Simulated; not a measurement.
MnGaGe: single-point calculation

System: MnGaGe (P4/nmm, 6 atoms in the cell).
Method: DFT PBE, scalar-relativistic, plane waves, PAW, spin-polarised.

The structure derives from a Materials Project entry. It belongs to a series of runs on one base structure; here: structure listed in a database for this formula (P4/nmm, No. 129). Figures and captions count atoms from 1; the log counts them from 0 in places.

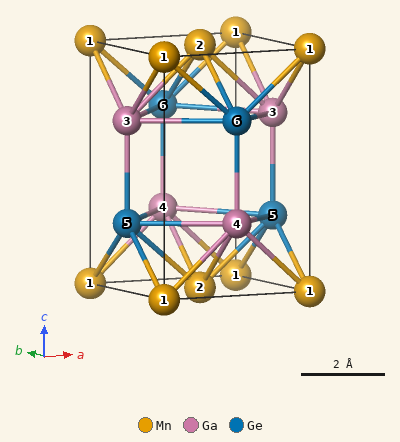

Fig. 1: The structure as given in the input (ball-and-stick view of the cell of the calculation, seen at an oblique angle; atoms are numbered from 1 in the order of the input). An atom can appear more than once, as a periodic image.

## Key numbers

| quantity | value |
| --- | --- |
| outcome | converged |
| space group (tolerance 0.01 Å) | P4/nmm (129) |
| electrons treated | 84 |
| free energy | −23954.3092 eV |
| Fermi energy | 13.648 eV |
| gap on the k-point mesh | none (metallic) |
| net moment of the cell | 4.23 μB |
| integrated absolute moment | 4.87 μB |
| pressure | −0.56 GPa |
| largest force (length of the vector) | 0.188 eV/Å |
| hardware | 1 thread of Arm Neoverse V1, 24 GiB of memory available, shared host |
| wall time | 22 s |
| peak memory | 0.46 GiB |

## The input
```yaml
crystal:
  lattice:
    - [3.945957, 0.0, 0.0]
    - [0.0, 3.945957, 0.0]
    - [0.0, 0.0, 5.910882]
  atoms:
    - { symbol: Mn, position: [0.0, 0.0, 0.0], spin: 4.0 }
    - { symbol: Mn, position: [0.5, 0.5, 0.0], spin: 4.0 }
    - { symbol: Ga, position: [0.0, 0.5, 0.703773] }
    - { symbol: Ga, position: [0.5, 0.0, 0.296227] }
    - { symbol: Ge, position: [0.0, 0.5, 0.280947] }
    - { symbol: Ge, position: [0.5, 0.0, 0.719053] }
basis:
  ecutwfc: 420
kpoints:
  mp_grid: { grid: [4, 4, 4] }
hamiltonian:
  xc: pbe
scf:
  occupations: { method: gaussian, width: 0.1 }
  lower_state_search: "off"
output:
  forces: true
  stress: true
  eigenvalues: true
  populations: true
magnetization:
  spin_polarized: true
```

Command:
```bash
dft run input.yaml --threads 1 --pin off --max-ram 2560MiB --backend cpu --events-out ev --progress --plain --runs-dir out
```

## Log
```
Engine: dft, aarch64-unknown-linux-gnu
Pseudopotentials: kind: paw
Pseudopotential: Mn, paw, valence charge 15, recommended cutoff 420 eV (normal), Mn.paw
Pseudopotential: Ga, paw, valence charge 13, recommended cutoff 420 eV (normal), Ga.paw
Pseudopotential: Ge, paw, valence charge 14, recommended cutoff 420 eV (normal), Ge.paw
Functional definition: PBE
  parameter kappa = 0.804
  parameter beta = 0.06672455060314922
  exchange = pbe_x(kappa = kappa, mu = beta*pi^2/3)
  correlation = pbe_c(beta = beta)
Crystal: 6 atoms, lattice volume = 92.036 Å³
Basis set: ecut = 420 eV, 1803 PW (Γ), exchange–correlation on 54×54×80 points (8 copies of the dense FFT grid, shifted against one another)
Bands: 56, of which v1, the nominal top of the filled ones, is band 42 counted from 1 (41 counted from 0)
Symmetry: 16 space group operations
Space group: P4/nmm (ITA 129), of the structure as read, at distance tolerance 4.5e-5 Å
Magnetic group: BNS 129.411 (UNI 1071), of the structure as read, at distance tolerance 4.5e-5 Å
k-points: 18 of 64
Non-local potential: Mn, projectors of the file, l = 0: 3, l = 1: 2, l = 2: 3, l = 3: 1
Non-local potential: Ga, projectors of the file, l = 0: 2, l = 1: 2, l = 2: 3, l = 3: 1
Non-local potential: Ge, projectors of the file, l = 0: 2, l = 1: 2, l = 2: 3, l = 3: 1
PAW form: soft (Blöchl's): semilocal exchange-correlation on the pseudo side does not see the compensation charge
PAW one-centre angular grid: Mn, 590 points (default); XC on 64 Gauss nodes
PAW one-centre angular grid: Ga, 590 points (default); XC on 64 Gauss nodes
PAW one-centre angular grid: Ge, 590 points (default); XC on 64 Gauss nodes
Initial density: superposition of atomic densities (chi_scale 0.1, normalization cell)
Starting moments: Σ|m| = 8 μB on 2 of 6 sites
Initial wavefunctions: pseudopotential atomic-orbital guess
Functional: x = pbe(κ = 0.804, μ = 0.2195149727645171), c = pbe(β = 0.06672455060314922)
SCF iter   1: F=—  HF=-23955.383832 eV  |F-HF|=—  |Δ(HF+E_count)|=         —  Δρ=7.97e-2 (↑2.16e-2 ↓7.97e-2)  dr2=1.31e1  dr2_m=1.54e0  M=5.438 μB ∫|m|=6.159 μB  β_m=0.30  ethr=3.10e-3  ⟨swp⟩=5.6  Hψ=6576  notcnv=0  defer=14
preconditioner: auto → Kerker (q_TF=auto, 2.687 Å⁻¹)  [metal: Δε(μ)=0.058 eV  Ē_g=16.818 eV  σ=0.100 eV  W_gap=0.31  n_scr=36 (ndim 8)  ℏωp=31.9 eV  f_vac=0.000  D(μ)=3.08/eV (n_scr^D=20)]
spin=Collinear: Kerker preconditioning applied to the charge; magnetization (m = ρ↑ − ρ↓) channel mixes plain (no charge-response kernel on spin).
SCF iter   2: F=—  HF=-23954.379682 eV  |F-HF|=—  |Δ(HF+E_count)|=    1.00e0  Δρ=4.88e-2 (↑4.88e-2 ↓4.67e-2)  dr2=2.80e0  dr2_m=1.70e0  M=5.354 μB ∫|m|=6.342 μB  β_m=0.30  ethr=3.10e-3  ⟨swp⟩=2.8  Hψ=2958  notcnv=0  defer=221
Mixer restart at iter 2: flushing history
spin-set hold released at iteration 2 (the charge has settled, or the pull on large starting moments outlasts its swing): the magnetisation degrees of freedom join the quasi-Newton model from the next iteration; the mixer history was flushed
SCF iter   3: F=—  HF=-23954.355417 eV  |F-HF|=—  |Δ(HF+E_count)|=   2.43e-2  Δρ=3.73e-2 (↑3.65e-2 ↓3.73e-2)  dr2=2.03e0  dr2_m=1.01e0  M=5.253 μB ∫|m|=6.213 μB  β_m=0.63  ethr=3.10e-3  ⟨swp⟩=2.0  Hψ=2255  notcnv=0  defer=221
SCF iter   4: F=—  HF=-23954.352727 eV  |F-HF|=—  |Δ(HF+E_count)|=   2.69e-3  Δρ=3.09e-2 (↑3.09e-2 ↓5.03e-3)  dr2=7.57e-1  dr2_m=1.96e-1  M=4.476 μB ∫|m|=5.303 μB  β_m=0.47  ethr=2.42e-3  ⟨swp⟩=2.4  Hψ=2489  notcnv=0  defer=221
SCF iter   5: F=—  HF=-23954.285110 eV  |F-HF|=—  |Δ(HF+E_count)|=   6.76e-2  Δρ=1.23e-2 (↑1.23e-2 ↓6.67e-3)  dr2=7.39e-2  dr2_m=6.26e-2  M=4.376 μB ∫|m|=5.204 μB  β_m=0.74  ethr=9.01e-4  ⟨swp⟩=2.3  Hψ=2757  notcnv=0  defer=214
SCF iter   6: F=—  HF=-23954.314413 eV  |F-HF|=—  |Δ(HF+E_count)|=   2.93e-2  Δρ=4.71e-3 (↑4.71e-3 ↓3.81e-3)  dr2=7.15e-2  dr2_m=1.96e-3  M=4.197 μB ∫|m|=4.879 μB  β_m=0.79  ethr=8.80e-5  ⟨swp⟩=2.0  Hψ=3099  notcnv=0  defer=214
SCF iter   7: F=—  HF=-23954.309759 eV  |F-HF|=—  |Δ(HF+E_count)|=   4.65e-3  Δρ=1.44e-3 (↑1.21e-3 ↓1.44e-3)  dr2=8.61e-3  dr2_m=4.79e-5  M=4.229 μB ∫|m|=4.886 μB  β_m=0.89  ethr=8.51e-5  ⟨swp⟩=2.0  Hψ=2353  notcnv=0  defer=214
SCF iter   8: F=—  HF=-23954.309450 eV  |F-HF|=—  |Δ(HF+E_count)|=   3.09e-4  Δρ=6.17e-4 (↑6.17e-4 ↓4.13e-4)  dr2=1.16e-3  dr2_m=2.05e-5  M=4.226 μB ∫|m|=4.869 μB  β_m=0.80  ethr=1.03e-5  ⟨swp⟩=1.6  Hψ=2562  notcnv=0  defer=214
SCF iter   9: F=—  HF=-23954.309205 eV  |F-HF|=—  |Δ(HF+E_count)|=   2.45e-4  Δρ=2.29e-4 (↑1.76e-4 ↓2.29e-4)  dr2=6.52e-5  dr2_m=2.29e-5  M=4.223 μB ∫|m|=4.862 μB  β_m=0.79  ethr=1.38e-6  ⟨swp⟩=2.0  Hψ=2980  notcnv=0  defer=214
SCF iter  10: F=—  HF=-23954.309212 eV  |F-HF|=—  |Δ(HF+E_count)|=   6.82e-6  Δρ=1.36e-4 (↑6.51e-5 ↓1.36e-4)  dr2=2.24e-5  dr2_m=5.21e-6  M=4.225 μB ∫|m|=4.865 μB  β_m=0.89  ethr=7.76e-8  ⟨swp⟩=2.0  Hψ=2936  notcnv=0  defer=214
SCF iter  11: F=—  HF=-23954.309220 eV  |F-HF|=—  |Δ(HF+E_count)|=   7.92e-6  Δρ=8.48e-5 (↑8.48e-5 ↓3.53e-5)  dr2=1.43e-5  dr2_m=8.89e-7  M=4.227 μB ∫|m|=4.868 μB  β_m=0.80  ethr=2.66e-8  ⟨swp⟩=2.0  Hψ=2692  notcnv=0  defer=214
SCF iter  12: F=—  HF=-23954.309218 eV  |F-HF|=—  |Δ(HF+E_count)|=   1.14e-6  Δρ=5.75e-5 (↑5.75e-5 ↓2.52e-5)  dr2=8.15e-6  dr2_m=3.11e-7  M=4.227 μB ∫|m|=4.869 μB  β_m=0.72  ethr=1.70e-8  ⟨swp⟩=2.0  Hψ=2210  notcnv=0  defer=214
SCF iter  13: F=—  HF=-23954.309218 eV  |F-HF|=—  |Δ(HF+E_count)|=   9.64e-7  Δρ=1.29e-5 (↑9.07e-6 ↓1.29e-5)  dr2=1.44e-7  dr2_m=5.85e-8  M=4.227 μB ∫|m|=4.869 μB  β_m=0.86  ethr=9.70e-9  ⟨swp⟩=2.0  Hψ=2577  notcnv=0  defer=214
SCF iter  14: F=-23954.309218 eV  HF=-23954.309218 eV  |F-HF|=1.33e-8  |Δ(HF+E_count)|=   6.17e-8  Δρ=3.48e-6 (↑2.69e-6 ↓3.48e-6)  dr2=2.54e-8  dr2_m=1.50e-9  M=4.228 μB ∫|m|=4.869 μB  ethr=1.19e-10  ⟨swp⟩=9.8  Hψ=8023  notcnv=0
SCF 1 converged in 14 iterations: F = -23954.309218 eV  dr2 = 2.54e-8
  greatest PAW one-centre occupation: 1.001 electrons in one spin orbital (limit 2), on the Mn atom at site 1 (counted from 0), in its partial waves of l = 1
```

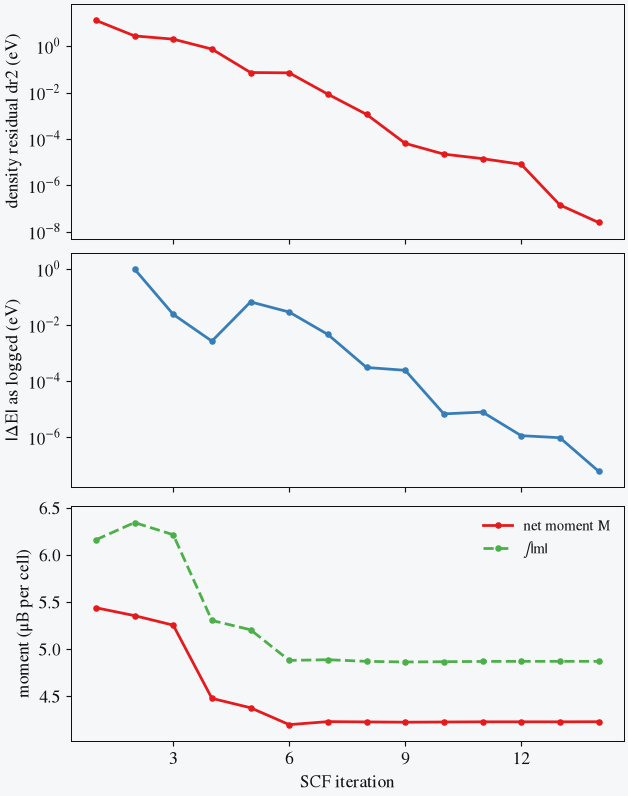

Fig. 2: Convergence of the self-consistent field: density residual dr2, size of the energy change and magnetic moment against the SCF iteration. The residual falls at every step. The net moment goes from 5.4 to 4.2 μB per cell.

```
SCF converged after 14 iterations
Magnetization: 4.2277 μB (44.1138 up, 39.8862 down)
Absolute magnetization: 4.8692 μB (∫|ρ↑−ρ↓|, with the PAW one-centre terms)
Spin contamination: 0.1858 ħ² per cell (⟨S²⟩ above its minimum at these occupations)
Per-site moments (μB) at R_I (Å): [(2.1778792660016157, 1.0637690037269618), (2.1778792660016153, 1.0637690037269618), (-0.027903270923906452, 1.03095076941945), (-0.027903270923906688, 1.0309507694194502), (-0.056635669968374054, 1.03095076941945), (-0.05663566996837394, 1.0309507694194502)]
Free energy (F): -23954.309218 eV
Harris-Foulkes:  -23954.309218 eV  (|F-HF|=1.33e-8)
Internal energy: -23954.296103 eV  (E = F + TS)
E sigma→0 (E₀):  -23954.302661 eV
Entropy (-TS):   -0.013114 eV (-2.186 meV/atom)
Fermi energy:    13.648414 eV
--- Per-component energies (eV) ---
  E_band       = -656.721653
  E_kinetic    = 1070.552914
  E_local      = -11848.667493  (includes V_loc(G=0)·N_el)
  E_nonlocal   = 2170.868925
  E_hartree    = 5269.472436
  E_xc         = -519.441015
  E_vxc        = -540.045180  (∫ρ·V_xc dr)
  E_paw        = -10619.050568  (= ΣΔE_a)
  E_vpaw       = -2048.387227  (= ΣTr[D̂ρ^β])
  E_aug_tail   = 0.000053  (compensation charges beyond the density's cutoff)
  E_ewald      = -9478.031355
  E_smearing   = -0.013114  (= −TS)
  E_closure    = 0.000000  (closes the sum)
  Σ components = -23954.309218   (vs F -23954.309218, Δ=0.00e0)
--- Forces (eV/Å), atoms counted from 1 ---
  atom   1  Mn     0.00000000     0.00000000     0.00000000
  atom   2  Mn     0.00000000     0.00000000     0.00000000
  atom   3  Ga     0.00000000     0.00000000     0.13764337
  atom   4  Ga     0.00000000     0.00000000    -0.13764337
  atom   5  Ge     0.00000000     0.00000000    -0.18815020
  atom   6  Ge     0.00000000     0.00000000     0.18815020
  max |Σ_I F_I| component: 0.00e0 eV/Å
--- Stress (GPa, compression-positive) ---
       -0.865744       0.000000       0.000000
        0.000000      -0.865744       0.000000
        0.000000       0.000000       0.049507
  P = ⅓ Tr σ = -0.5607 GPa (-5.607 kbar)
--- Band table (eV; the first three rows and the last of 36) ---
  k-point 0 ↑: bands = ["-66.7248", "-66.7016", "-35.5516", "-35.5516", "-35.4676", "-35.4415", "-35.4415", "-35.4414", "-11.0826", "-11.0774", "-11.0757", "-11.0713", "-11.0416", "-11.0416", "-11.0348", "-11.0348", "-11.0331", "-11.0284", "-1.5048", "-1.4799", "-1.4544", "-1.4499", "-1.4295", "-1.4285", "-1.4285", "-1.4075", "-1.4023", "-1.4023", "1.2055", "4.3837", "7.0437", "7.8280", "9.8555", "9.8555", "10.7253", "10.8429", "10.8429", "10.9908", "11.6956", "11.9539", "12.0545", "12.0545", "12.5169", "12.9453", "13.7707", "16.0862", "16.0862", "17.1532", "17.2505", "18.3310", "18.3310", "18.4979", "18.7173", "19.8537", "19.8537", "22.4913"]
  k-point 1 ↑: bands = ["-66.7248", "-66.7016", "-35.5516", "-35.5516", "-35.4676", "-35.4415", "-35.4415", "-35.4414", "-11.0818", "-11.0781", "-11.0754", "-11.0717", "-11.0416", "-11.0416", "-11.0348", "-11.0348", "-11.0326", "-11.0283", "-1.4973", "-1.4768", "-1.4575", "-1.4483", "-1.4311", "-1.4284", "-1.4284", "-1.4114", "-1.4023", "-1.4023", "1.4631", "3.4811", "7.6344", "8.5837", "9.6040", "9.6040", "10.3012", "10.7256", "11.3592", "11.3592", "11.5855", "11.9988", "12.0821", "12.0821", "12.5168", "13.7707", "13.9615", "15.0076", "15.0076", "16.2225", "16.9451", "17.5953", "18.5040", "19.5060", "19.5060", "20.4418", "20.4418", "22.3695"]
  k-point 2 ↑: bands = ["-66.7248", "-66.7015", "-35.5516", "-35.5516", "-35.4676", "-35.4415", "-35.4415", "-35.4414", "-11.0802", "-11.0797", "-11.0748", "-11.0722", "-11.0416", "-11.0416", "-11.0347", "-11.0347", "-11.0321", "-11.0283", "-1.4886", "-1.4718", "-1.4623", "-1.4464", "-1.4331", "-1.4284", "-1.4284", "-1.4167", "-1.4023", "-1.4023", "2.0664", "2.4594", "7.8566", "9.4435", "9.4435", "9.5108", "10.3052", "10.7259", "11.1349", "11.7785", "11.7785", "12.0459", "12.2875", "12.2875", "12.5167", "13.7707", "14.0747", "14.0747", "14.8355", "14.8845", "16.6773", "17.3305", "18.5075", "20.7799", "20.7799", "20.8940", "20.8940", "21.8159"]
  k-point 17 ↓: bands = ["-64.3226", "-64.3226", "-33.2474", "-33.2474", "-33.0962", "-33.0962", "-33.0844", "-33.0844", "-11.0949", "-11.0949", "-11.0785", "-11.0785", "-11.0538", "-11.0538", "-11.0480", "-11.0480", "-11.0407", "-11.0407", "-1.5376", "-1.5376", "-1.4405", "-1.4405", "-1.4240", "-1.4240", "-1.4214", "-1.4214", "-1.4175", "-1.4175", "4.8825", "4.8825", "7.1982", "7.1982", "8.5402", "8.5402", "8.6182", "8.6182", "11.5645", "11.5645", "12.5206", "12.5206", "14.1351", "14.1351", "14.6254", "14.6254", "15.6086", "15.6086", "16.3407", "16.3407", "18.3766", "18.3766", "19.2489", "19.2489", "20.8664", "20.8664", "23.2564", "23.2564"]
--- Löwdin populations: 6 sites ---
  site symbol       q [e]    m [muB]
     0     Mn     14.4458     2.3026
     1     Mn     14.4458     2.3026
     2     Ga     13.2899    -0.0675
     3     Ga     13.2899    -0.0675
     4     Ge     14.1102    -0.1221
     5     Ge     14.1102    -0.1221
  spilling = 0.003669 (of n_electrons = 84.000000)
```

## File populations.tsv
```
# site	symbol	l	j	q_up	q_dn
# orbitals = lowdin
# n_electrons = 84.000000
# spilling = 0.003669
0	Mn	0_3S	-	0.997925	0.998063
0	Mn	0_4S	-	0.216202	0.204873
0	Mn	1_3P	-	2.996275	2.995738
0	Mn	2_3D	-	4.163775	1.872942
1	Mn	0_3S	-	0.997925	0.998063
1	Mn	0_4S	-	0.216202	0.204873
1	Mn	1_3P	-	2.996275	2.995738
1	Mn	2_3D	-	4.163775	1.872942
2	Ga	0_4S	-	0.592901	0.615649
2	Ga	1_4P	-	1.024744	1.070684
2	Ga	2_3D	-	4.993577	4.992363
3	Ga	0_4S	-	0.592901	0.615649
3	Ga	1_4P	-	1.024744	1.070684
3	Ga	2_3D	-	4.993577	4.992363
4	Ge	0_4S	-	0.674096	0.673627
4	Ge	1_4P	-	1.321482	1.444461
4	Ge	2_3D	-	4.998475	4.998062
5	Ge	0_4S	-	0.674096	0.673627
5	Ge	1_4P	-	1.321482	1.444461
5	Ge	2_3D	-	4.998475	4.998062
```

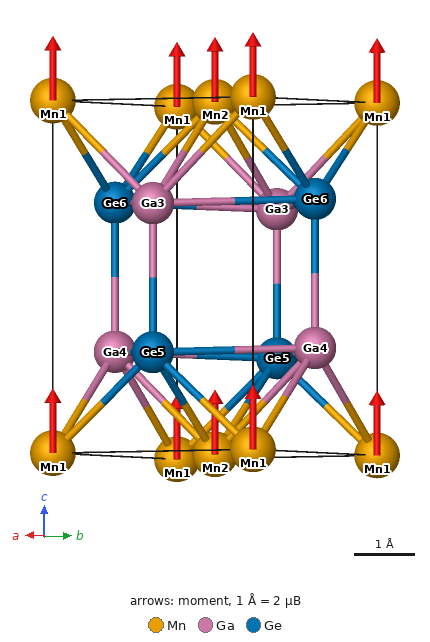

Fig. 3: Magnetic moments of the sites as red arrows (ball-and-stick view of the cell of the calculation, seen at an oblique angle; atoms are numbered from 1 in the order of the input); small moments hardly show. The run is collinear, so the axis drawn is arbitrary. Site moments: Mn1, Mn2 (2.18 μB); Ge5, Ge6 (−0.06 μB). They are counted near the atoms and needn't add up to the moment of the cell.

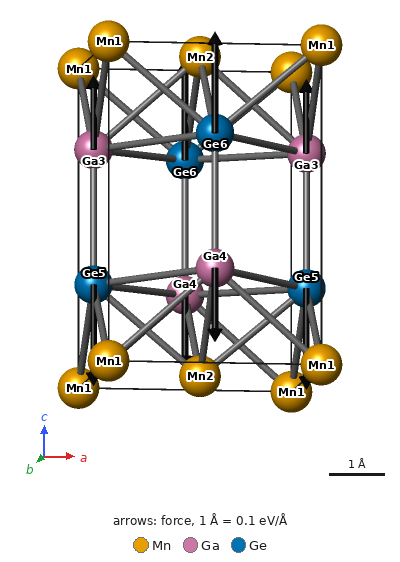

Fig. 4: Forces on the atoms as black arrows (ball-and-stick view of the cell of the calculation, seen at an oblique angle; atoms are numbered from 1 in the order of the input). The largest act on Ge5, Ge6 (0.19 eV/Å); Ga3, Ga4 (0.14 eV/Å). The geometry is not a stationary point of this energy.
